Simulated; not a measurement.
## Run report: Cs3Sb, single-point calculation

- system: Cs3Sb (Fm-3m, 4 atoms in the cell)
- method: DFT, PBEsol, all-electron LAPW, scalar-relativistic; levels and slopes about the band extrema at the converged density, no spin polarisation

The structure derives from a Materials Project entry. Figures and captions count atoms from 1; the log counts them from 0 in places.

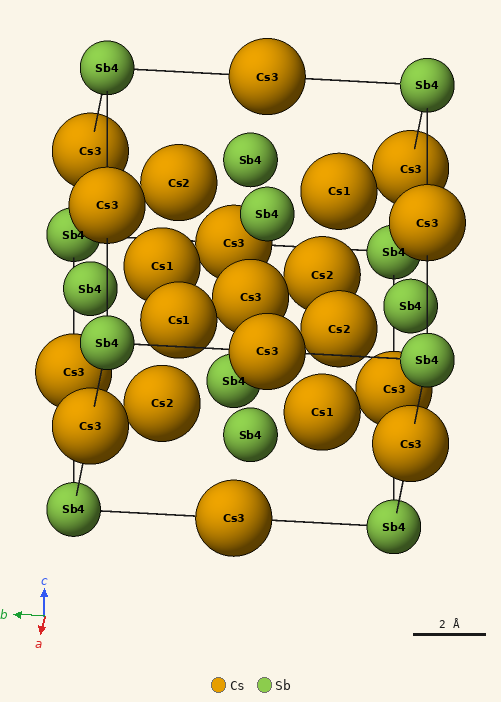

Figure 1. The structure (spheres-only view of the cell 4 times as large as that of the calculation, set on its symmetry axes, seen at an oblique angle; atoms are numbered from 1 in the order of the input).

**The input**
```yaml
crystal:
  lattice:
    - [4.51507686473, 4.51507686473, 0.0]
    - [-4.51507686473, 4.51507686473, 0.0]
    - [0.0, 4.51507686473, 4.51507686473]
  atoms:
    - { symbol: Cs, position: [0.75, 0.25, 0.5] }
    - { symbol: Cs, position: [0.25, 0.75, 0.5] }
    - { symbol: Cs, position: [0.5, 0.5, 0.0] }
    - { symbol: Sb, position: [0.0, 0.0, 0.0] }
kpoints:
  mp_grid: { grid: [4, 4, 4] }
scf:
  occupations: { method: fixed }
hamiltonian:
  xc: pbesol
  pseudopotentials: { kind: all_electron, lapw: { basis_error: 0.001 } }
output:
  eigenstates:
    kpoints:
      - [0.0, 0.0, 0.0]
      - [0.003592984, -0.003592984, 0.0]
      - [0.007185968, -0.007185968, 0.0]
      - [0.014371936, -0.014371936, 0.0]
      - [0.003592984, 0.003592984, 0.003592984]
      - [0.007185968, 0.007185968, 0.007185968]
      - [0.014371936, 0.014371936, 0.014371936]
      - [0.0, 0.0, 0.003592984]
      - [0.0, 0.0, 0.007185968]
      - [0.0, 0.0, 0.014371936]
      - [0.005081247, 0.0, 0.002540623]
      - [0.010162493, 0.0, 0.005081247]
      - [0.020324987, 0.0, 0.010162493]
      - [0.004148821, 0.0, 0.004148821]
      - [0.008297641, 0.0, 0.008297641]
      - [0.016595282, 0.0, 0.016595282]
      - [0.002933659, 0.0, -0.00146683]
      - [0.005867318, 0.0, -0.002933659]
      - [0.011734637, 0.0, -0.005867318]
      - [0.0, 0.0, -0.5]
      - [0.003592984, -0.003592984, -0.5]
      - [0.007185968, -0.007185968, -0.5]
      - [0.014371936, -0.014371936, -0.5]
      - [0.003592984, 0.003592984, -0.496407016]
      - [0.007185968, 0.007185968, -0.492814032]
      - [0.014371936, 0.014371936, -0.485628064]
      - [0.0, 0.0, -0.496407016]
      - [0.0, 0.0, -0.492814032]
      - [0.0, 0.0, -0.485628064]
      - [0.005081247, 0.0, -0.497459377]
      - [0.010162493, 0.0, -0.494918753]
      - [0.020324987, 0.0, -0.489837507]
      - [0.002540623, -0.002540623, -0.497459377]
      - [0.005081247, -0.005081247, -0.494918753]
      - [0.010162493, -0.010162493, -0.489837507]
      - [0.004148821, 0.0, -0.495851179]
      - [0.008297641, 0.0, -0.491702359]
      - [0.016595282, 0.0, -0.483404718]
      - [0.002933659, 0.0, -0.50146683]
      - [0.005867318, 0.0, -0.502933659]
      - [0.011734637, 0.0, -0.505867318]
      - [0.0, 0.0, -0.5]
      - [0.003592984, -0.003592984, -0.5]
      - [0.007185968, -0.007185968, -0.5]
      - [0.014371936, -0.014371936, -0.5]
      - [0.003592984, 0.003592984, -0.496407016]
      - [0.007185968, 0.007185968, -0.492814032]
      - [0.014371936, 0.014371936, -0.485628064]
      - [0.0, 0.0, -0.496407016]
      - [0.0, 0.0, -0.492814032]
      - [0.0, 0.0, -0.485628064]
      - [0.005081247, 0.0, -0.497459377]
      - [0.010162493, 0.0, -0.494918753]
      - [0.020324987, 0.0, -0.489837507]
      - [0.002540623, -0.002540623, -0.497459377]
      - [0.005081247, -0.005081247, -0.494918753]
      - [0.010162493, -0.010162493, -0.489837507]
      - [0.004148821, 0.0, -0.495851179]
      - [0.008297641, 0.0, -0.491702359]
      - [0.016595282, 0.0, -0.483404718]
      - [0.002933659, 0.0, -0.50146683]
      - [0.005867318, 0.0, -0.502933659]
      - [0.011734637, 0.0, -0.505867318]
    de_dk: true
    e_range: [-3, 3.851597054102]
checkpoint:
  read: ck
  post_process_only: true
```

Run as:
```bash
dft run input.yaml --threads 1 --pin off --max-ram 3072MiB --backend cpu --events-out ev --progress --plain --runs-dir out
```

**The program's output**
```
LAPW: plane waves up to 5.024 Å⁻¹, error target 1.0e-3 eV per atom; small_component_spin mean_spin; Sb in spheres of 1.971 Å, 23 of its electrons in bands, Dirac shells []; Cs in spheres of 1.939 Å, 25 of its electrons in bands, Dirac shells [] (how accurate: hamiltonian.pseudopotentials.lapw.basis_error, Limitations)
Engine: dft, x86_64-unknown-linux-gnu
Pseudopotentials: kind: all_electron
Pseudopotential: Cs, LAPW, valence charge 25, lapw/all_electron/scalar/gaussian/Cs, Koelling and Harmon's equation, gaussian nucleus
Pseudopotential: Sb, LAPW, valence charge 23, lapw/all_electron/scalar/gaussian/Sb, Koelling and Harmon's equation, gaussian nucleus
Functional definition: PBEsol
  exchange = pbesol_x
  correlation = pbesol_c
Crystal: 4 atoms, lattice volume = 184.088 Å³
Basis set: ecut = 96.15298927734084 eV, 411 PW (Γ), exchange–correlation at level 2
Bands: 59, of which v1, the nominal top of the filled ones, is band 49 counted from 1 (48 counted from 0)
Symmetry: 48 space group operations
Space group: Fm-3m (ITA 225), of the structure as read, at distance tolerance 5.7e-5 Å
k-points: 8 of 64
Non-local potential: Cs, projectors of the file, none
Non-local potential: Sb, projectors of the file, none
Initial density: read from a saved state, or passed on in memory by an earlier SCF of this step, an earlier step, the calling program or the single point that the run made first
Stability of the state it starts from, as read at its close in the unpolarized treatment: not read negative (Ritz values of 1 − χ₀K, real part plus size of imaginary part, from 0.95 to 0.96, by its mixing steps under the symmetry group of the SCF that read it)
Initial wavefunctions: plane waves of lowest kinetic energy (no species holds an atomic orbital)
Functional: x = pbesol(κ = 0.804, μ = 0.12345679012345678), c = pbesol(β = 0.046)
NSCF: frozen V_eff on 8 k-points
the basis was enlarged: its passes take 525.0 KiB over the memory plan, 1 of 1 planned eigensolver slots
SCF 1: post-processed at a frozen density
NSCF: frozen V_eff on 63 k-points
post-processed at a frozen density (a non-self-consistent diagonalisation pass)
Frozen density: held to its close (this run's Kohn–Sham map moves it by 0.952 times the closing residual that it is held to, a close tighter than 2.5e-8 e/Å³ being held as that figure; up to 4 times is held)
Free energy (F): -811695.188337 eV
Harris-Foulkes:  -811695.188337 eV  (|F-HF|=0.00e0)
Internal energy: -811695.188337 eV  (E = F + TS)
E sigma→0 (E₀):  -811695.188337 eV
Fermi energy:    8.968330 eV
--- Per-component energies (eV) ---
  E_band       = -5492.324333
  E_kinetic    = 861206.226420
  E_xc         = -20033.252535
  E_electrostatic = -1652868.162222  (all electrons and nuclei)
  E_smearing   = -0.000000  (= −TS)
  E_closure    = 0.000000  (closes the sum)
  E_atoms      = -811686.309087  (free atoms, spherical and without spin; not in F)
  Σ components = -811695.188337   (vs F -811695.188337, Δ=0.00e0)
--- Band table (eV; the first three rows and the last of 8) ---
  k-point 0: bands = ["-148.0931", "-148.0931", "-148.0931", "-147.1663", "-147.1663", "-147.1663", "-147.1663", "-147.1663", "-147.1663", "-133.1106", "-86.1301", "-86.1301", "-86.1301", "-61.7571", "-61.7571", "-61.7571", "-61.7526", "-61.7526", "-60.8318", "-60.8318", "-60.8318", "-60.8318", "-60.8298", "-60.8298", "-60.8298", "-60.8298", "-60.8298", "-60.8298", "-18.0221", "-18.0221", "-18.0221", "-18.0181", "-18.0181", "-14.4165", "-13.4963", "-13.4503", "-1.3748", "-1.3748", "-1.3748", "-0.5665", "-0.5665", "-0.5665", "-0.0645", "-0.0645", "-0.0645", "1.6472", "8.5097", "8.5097", "8.5097", "9.8199", "10.0149", "10.0149", "12.3176", "12.3176", "12.3176", "14.1987", "14.1987", "14.1987", "14.5384"]
  k-point 1: bands = ["-148.0931", "-148.0931", "-148.0931", "-147.1663", "-147.1663", "-147.1663", "-147.1663", "-147.1663", "-147.1663", "-133.1106", "-86.1301", "-86.1301", "-86.1301", "-61.7571", "-61.7571", "-61.7571", "-61.7526", "-61.7526", "-60.8318", "-60.8318", "-60.8318", "-60.8318", "-60.8298", "-60.8298", "-60.8298", "-60.8298", "-60.8298", "-60.8298", "-18.0222", "-18.0221", "-18.0221", "-18.0181", "-18.0180", "-14.4021", "-13.5007", "-13.4633", "-1.4979", "-1.4979", "-1.3265", "-0.4658", "-0.4263", "-0.4263", "-0.3547", "-0.0584", "-0.0584", "1.8727", "7.8417", "8.7225", "8.7225", "10.4209", "10.8268", "11.1072", "11.6256", "12.0070", "12.0070", "12.6765", "13.5486", "13.5486", "13.5723"]
  k-point 2: bands = ["-148.0931", "-148.0931", "-148.0931", "-147.1663", "-147.1663", "-147.1663", "-147.1663", "-147.1663", "-147.1663", "-133.1106", "-86.1301", "-86.1301", "-86.1301", "-61.7571", "-61.7571", "-61.7571", "-61.7526", "-61.7526", "-60.8318", "-60.8318", "-60.8318", "-60.8318", "-60.8298", "-60.8298", "-60.8298", "-60.8298", "-60.8298", "-60.8298", "-18.0222", "-18.0221", "-18.0221", "-18.0181", "-18.0180", "-14.3875", "-13.5052", "-13.4762", "-1.6011", "-1.6011", "-1.2421", "-0.8147", "-0.1832", "-0.1832", "-0.1772", "-0.1772", "-0.1250", "1.9668", "8.1014", "8.9683", "8.9683", "10.0815", "10.4632", "11.4352", "11.6797", "11.6797", "11.8602", "12.2197", "13.6598", "13.7176", "13.7176"]
  k-point 7: bands = ["-148.0931", "-148.0931", "-148.0931", "-147.1663", "-147.1663", "-147.1663", "-147.1663", "-147.1663", "-147.1663", "-133.1106", "-86.1301", "-86.1301", "-86.1301", "-61.7571", "-61.7571", "-61.7571", "-61.7526", "-61.7526", "-60.8318", "-60.8318", "-60.8318", "-60.8318", "-60.8298", "-60.8298", "-60.8298", "-60.8298", "-60.8298", "-60.8298", "-18.0222", "-18.0222", "-18.0221", "-18.0181", "-18.0180", "-14.3875", "-13.4908", "-13.4908", "-1.6429", "-1.4265", "-1.4265", "-0.6505", "-0.3135", "-0.1808", "-0.1808", "-0.1559", "-0.1467", "1.9774", "8.4212", "8.4212", "8.7594", "10.6998", "11.0901", "11.0901", "11.6106", "11.8591", "12.5555", "12.5555", "13.1691", "13.2412", "13.2412"]
```

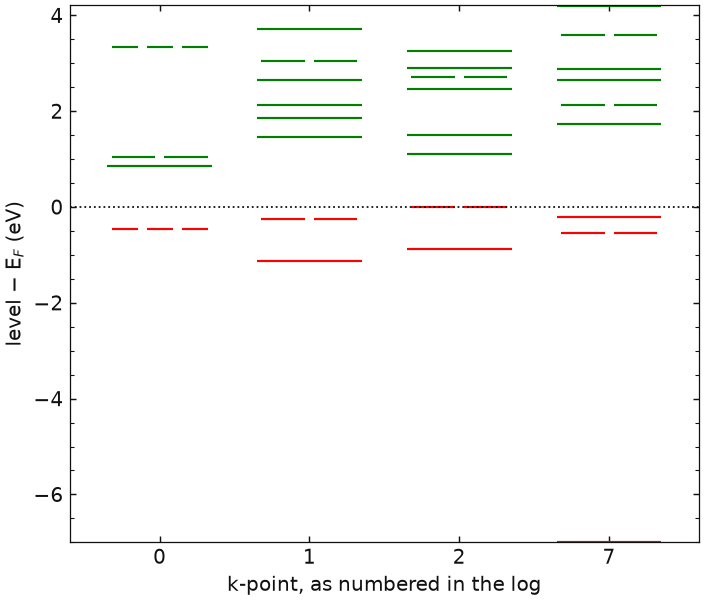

Figure 2. Kohn–Sham levels near the Fermi level (dotted) at the few k-points that the log prints; levels within 0.02 eV of each other stand side by side. Among these points the highest filled and lowest empty levels are 0.85 eV apart, which is the gap on the mesh.

**Summary**

```csv
quantity,value
outcome,converged
space group (tolerance 0.01 Å),Fm-3m (225)
electrons in bands (core shells apart),98
free energy,−811695.1883 eV
Fermi energy,8.968 eV
gap on the k-point mesh,0.85 eV
hardware,"1 thread of Intel Xeon (Sapphire Rapids), 64 GiB of memory available, shared host"
wall time,29 s
peak memory,0.4 GiB
```
